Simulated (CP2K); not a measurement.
# CH4O (methanol) at BLYP-D3(BJ)/DZVP-MOLOPT-SR-GTH (core potential)

What is the vertical ionisation energy of CH4O (methanol) at BLYP-D3(BJ)/DZVP-MOLOPT-SR-GTH (core potential)? 

The calculation is run with CP2K 2026.2.

2 further runs of the same task are left out: 2 set aside as unsound or not needed.

**Measured values to compare with.**

From NIST CCCBDB, for the gas: vertical ionisation energy 10.96 eV; dipole moment 1.7 D.

The runs below are set against these values where they give the same quantity.

## 1. The structure to begin with

CH4O: 6 atoms, total charge 0, spin state singlet. SMILES: `CO`. The coordinates come from a PBE0-D4/def2-TZVP relaxation.

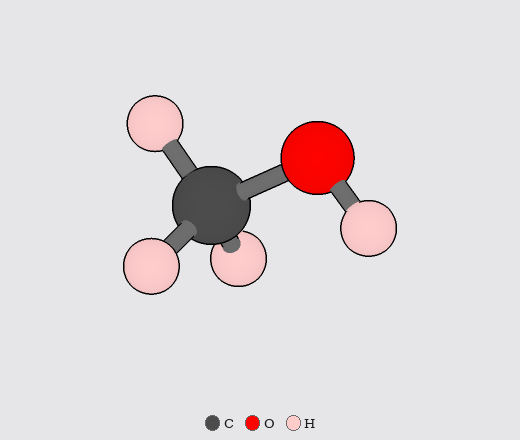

Viewed from a chosen angle; carbon dark grey, oxygen red, hydrogen pink.

## 2. A single-point energy at BLYP-D3(BJ)/DZVP-MOLOPT-SR-GTH (core potential)

File calc.inp:

```
&GLOBAL
 PROJECT_NAME calc
 RUN_TYPE ENERGY
 PRINT_LEVEL MEDIUM
&END

&FORCE_EVAL
 METHOD QUICKSTEP
 &DFT
  BASIS_SET_FILE_NAME BASIS_MOLOPT
  POTENTIAL_FILE_NAME GTH_POTENTIALS
  &QS
   METHOD GPW
   EPS_DEFAULT 1.0E-10
  &END
  # real-space grids
  &MGRID
   CUTOFF 400
   REL_CUTOFF 50
   NGRIDS 4
  &END
  # no periodic images
  &POISSON
   PERIODIC NONE
   POISSON_SOLVER MULTIPOLE
  &END
  # SCF settings
  &SCF
   SCF_GUESS ATOMIC
   EPS_SCF 1.0E-06
   MAX_SCF 150
   ADDED_MOS 5
   &DIAGONALIZATION
    ALGORITHM STANDARD
   &END
   &MIXING
    METHOD DIRECT_P_MIXING
    ALPHA 0.4
   &END
  &END
  # exchange and correlation
  &XC
   &XC_FUNCTIONAL BLYP
   &END
   &VDW_POTENTIAL
    POTENTIAL_TYPE PAIR_POTENTIAL
    &PAIR_POTENTIAL
     TYPE DFTD3(BJ)
     PARAMETER_FILE_NAME dftd3.dat
     REFERENCE_FUNCTIONAL BLYP
     R_CUTOFF 15
    &END
   &END
  &END
  &PRINT
   &MOMENTS
    PERIODIC F
    REFERENCE COM
    MAX_MOMENT 1
   &END
   &MO ON
    ENERGIES T
    OCCUPATION_NUMBERS T
    NDIGITS 6
    &EACH
     QS_SCF 0
    &END
    ADD_LAST NUMERIC
   &END
   &HIRSHFELD OFF
   &END
  &END
 &END
 &SUBSYS
  # box in angstrom
  &CELL
   ABC 8.7 9 9.2
   PERIODIC NONE
  &END
  &COORD
   C     -0.088400    -0.207400    -0.275700
   O     -0.165000     0.316500     1.030100
   H     -0.864700    -0.968400    -0.360900
   H      0.878800    -0.683600    -0.479200
   H     -0.272700     0.554400    -1.043400
   H      0.512100     0.988500     1.129100
  &END
  &TOPOLOGY
   &CENTER_COORDINATES
   &END
  &END
  &KIND C
   BASIS_SET DZVP-MOLOPT-SR-GTH-q4
   POTENTIAL GTH-BLYP-q4
  &END
  &KIND O
   BASIS_SET DZVP-MOLOPT-SR-GTH-q6
   POTENTIAL GTH-BLYP-q6
  &END
  &KIND H
   BASIS_SET DZVP-MOLOPT-SR-GTH-q1
   POTENTIAL GTH-BLYP-q1
  &END
 &END
&END
```

Command:

```sh
$ OMP_NUM_THREADS=1 cp2k.psmp -i calc.inp -o calc.out
```

Standard output:

```text
CP2K| version string:                                       CP2K version 2026.2
[...]
 GLOBAL| Method name                                                        CP2K
[...]
 GLOBAL| Run type                                                         ENERGY
[...]
 DFT| Spin restricted Kohn-Sham (RKS) calculation                            RKS
 DFT| Multiplicity                                                             1
[...]
 DFT| Charge                                                                   0
[...]
 FUNCTIONAL| BECKE88:
 FUNCTIONAL| LYP:
[...]
 QS| Method:                                                                 GPW
[...]
 QS| Density cutoff [a.u.]:                                                200.0
[...]
 QS| Relative density cutoff [a.u.]:                                        25.0
[...]
                             - Atoms:                                          6
[...]
                             - Spherical basis functions:                     46
[...]
 Number of electrons:                                                         14
[...]
     1 P_Mix/Diag. 0.40E+00    0.7     0.91562651       -23.4969521010 -2.35E+01
[...]
    13 DIIS/Diag.  0.46E-06    0.7     0.00000031       -24.0499423276 -4.58E-12
  *** SCF run converged in    13 steps ***
[...]
  Overlap energy of the core charge distribution:               0.00000083574509
  Self energy of the core charge distribution:                -60.71255318976350
  Core Hamiltonian energy:                                     18.24092279850397
  Hartree energy:                                              25.10171531010628
  Exchange-correlation energy:                                 -6.67615358061120
  Dispersion energy:                                           -0.00387450158194
  Total energy:                                               -24.04994232760131
[...]
                     Mulliken Population Analysis
 #  Atom  Element  Kind  Atomic population                           Net charge
       1     C        1          4.141364                             -0.141364
       2     O        2          6.203163                             -0.203163
       3     H        3          0.925000                              0.075000
       4     H        3          0.932261                              0.067739
       5     H        3          0.932260                              0.067740
       6     H        3          0.865952                              0.134048
 # Total charge                             14.000000                 -0.000000
[...]
  Dipole moment [Debye]
    X=  0.1044902E+01 Y=  0.4868594E+00 Z= -0.1060920E+01  Total=      1.5666534
 ENERGY| Total FORCE_EVAL ( QS ) energy [hartree]            -24.049942327601308
[...]
```

Wall time 10 s (1 thread of Arm Neoverse V1, shared host); peak memory 0.69 GiB.

## 3. The doublet cation at the same level

File run.inp:

```
&GLOBAL
    PROJECT_NAME run
    RUN_TYPE ENERGY
    PRINT_LEVEL MEDIUM
&END GLOBAL

&FORCE_EVAL
    METHOD QS
    &DFT
        BASIS_SET_FILE_NAME BASIS_MOLOPT
        POTENTIAL_FILE_NAME GTH_POTENTIALS
        CHARGE 1
        MULTIPLICITY 2
        SPIN_POLARIZED T
        &QS
            METHOD GPW
            EPS_DEFAULT 1.0E-10
        &END QS
        &MGRID
            CUTOFF 400
            REL_CUTOFF 50
            NGRIDS 4
        &END MGRID
        &POISSON
            PERIODIC NONE
            POISSON_SOLVER MULTIPOLE
        &END POISSON
        &SCF
            SCF_GUESS ATOMIC
            EPS_SCF 1.0E-06
            MAX_SCF 40
            &OT
                MINIMIZER DIIS
                PRECONDITIONER FULL_ALL
            &END OT
            &OUTER_SCF
                EPS_SCF 1.0E-06
                MAX_SCF 5
            &END OUTER_SCF
        &END SCF
        &XC
            &XC_FUNCTIONAL BLYP
            &END XC_FUNCTIONAL
            &VDW_POTENTIAL
                POTENTIAL_TYPE PAIR_POTENTIAL
                &PAIR_POTENTIAL
                    TYPE DFTD3(BJ)
                    PARAMETER_FILE_NAME dftd3.dat
                    REFERENCE_FUNCTIONAL BLYP
                    R_CUTOFF 15
                &END PAIR_POTENTIAL
            &END VDW_POTENTIAL
        &END XC
        &PRINT
            &MOMENTS
                PERIODIC F
                REFERENCE COM
                MAX_MOMENT 1
            &END MOMENTS
            &MO_CUBES
                NLUMO 5
                NHOMO -1
                WRITE_CUBE F
            &END MO_CUBES
            &HIRSHFELD OFF
            &END HIRSHFELD
        &END PRINT
    &END DFT
    &SUBSYS
        &CELL
            ABC 8.7 9 9.2
            PERIODIC NONE
        &END CELL
        &COORD
            UNIT bohr
            C     -0.1670518    -0.3919292    -0.5209975
            O     -0.3118048     0.5980983     1.9466069
            H     -1.6340462    -1.8300108    -0.6820022
            H      1.6606913    -1.2918168    -0.9055568
            H     -0.5153283     1.0476642    -1.9717402
            H      0.9677287     1.8679943     2.1336898
        &END COORD
        &TOPOLOGY
            &CENTER_COORDINATES
            &END CENTER_COORDINATES
        &END TOPOLOGY
        &KIND C
            BASIS_SET DZVP-MOLOPT-SR-GTH-q4
            POTENTIAL GTH-BLYP-q4
        &END KIND
        &KIND O
            BASIS_SET DZVP-MOLOPT-SR-GTH-q6
            POTENTIAL GTH-BLYP-q6
        &END KIND
        &KIND H
            BASIS_SET DZVP-MOLOPT-SR-GTH-q1
            POTENTIAL GTH-BLYP-q1
        &END KIND
    &END SUBSYS
&END FORCE_EVAL
```

Command:

```sh
$ OMP_NUM_THREADS=1 cp2k.psmp run.inp > run.out
```

Standard output (excerpt; [...] marks lines left out):

```text
CP2K| version string:                                       CP2K version 2026.2
[...]
 GLOBAL| Method name                                                        CP2K
[...]
 GLOBAL| Run type                                                         ENERGY
[...]
 DFT| Spin unrestricted (spin-polarized) Kohn-Sham calculation               UKS
 DFT| Multiplicity                                                             2
[...]
 DFT| Charge                                                                   1
[...]
 FUNCTIONAL| BECKE88:
 FUNCTIONAL| LYP:
[...]
 QS| Method:                                                                 GPW
[...]
 QS| Density cutoff [a.u.]:                                                200.0
[...]
 QS| Relative density cutoff [a.u.]:                                        25.0
[...]
                             - Atoms:                                          6
[...]
                             - Spherical basis functions:                     46
[...]
 Number of electrons:                                                          7
[...]
     1 OT DIIS     0.15E+00    1.4     0.15817219       -22.3833286700 -2.24E+01
[...]
    33 OT DIIS     0.15E+00    1.4     0.00000096       -23.6620260562 -3.54E-10
  *** SCF run converged in    33 steps ***
[...]
  Overlap energy of the core charge distribution:               0.00000083574512
  Self energy of the core charge distribution:                -60.71255318976350
  Core Hamiltonian energy:                                     17.77570372369192
  Hartree energy:                                              25.58281723761171
  Exchange-correlation energy:                                 -6.30412016191000
  Dispersion energy:                                           -0.00387450157881
  Total energy:                                               -23.66202605620357
[...]
                     Mulliken Population Analysis
 #  Atom  Element  Kind  Atomic population (alpha,beta) Net charge  Spin moment
       1     C        1         1.999471     1.923014     0.077515     0.076457
       2     O        2         3.233426     2.507159     0.259414     0.726267
       3     H        3         0.435185     0.437677     0.127138    -0.002492
[...]
  Dipole moment [Debye]
    X=  0.1486820E+01 Y=  0.7085530E+00 Z= -0.1476315E+01  Total=      2.2118291
[...]
 HOMO - LUMO gap [eV] :    1.767731
 ENERGY| Total FORCE_EVAL ( QS ) energy [hartree]            -23.662026056203565
[...]
```

It took 50 s on 1 thread of Arm Neoverse V1, shared host; peak memory 0.87 GiB.

## 4. Outcome

At BLYP-D3(BJ)/DZVP-MOLOPT-SR-GTH (core potential):

```
                                          quantity          value
                        singlet CH4O: total energy   -24.04994 Eh
                       singlet CH4O: dipole moment         1.57 D
                         singlet CH4O: HOMO energy       -6.12 eV
                         singlet CH4O: LUMO energy        2.36 eV
                       singlet CH4O: HOMO–LUMO gap        8.48 eV
                   singlet CH4O: dispersion energy  -10.17 kJ/mol
                      doublet cation: total energy   -23.66203 Eh
doublet cation: HOMO energy (highest over α and β)      -16.67 eV
 doublet cation: LUMO energy (lowest over α and β)      -14.90 eV
                 doublet cation: dispersion energy  -10.17 kJ/mol
                              doublet cation: ⟨S²⟩          0.753
vertical ionisation energy (to the doublet cation)      10.556 eV
```

What this shows: Removing an electron at fixed nuclei costs 10.56 eV (1018 kJ/mol). −ε(HOMO) before ionisation, 6.12 eV, is 4.44 eV below this ionisation energy. The measured vertical value is 10.96 eV (NIST CCCBDB): this level is 0.40 eV (4 %) too low. At BLYP-D3(BJ)/DZVP-MOLOPT-SR-GTH: The measured dipole moment is 1.70 D (NIST CCCBDB); the computed value is 0.13 D (8 %) too low.
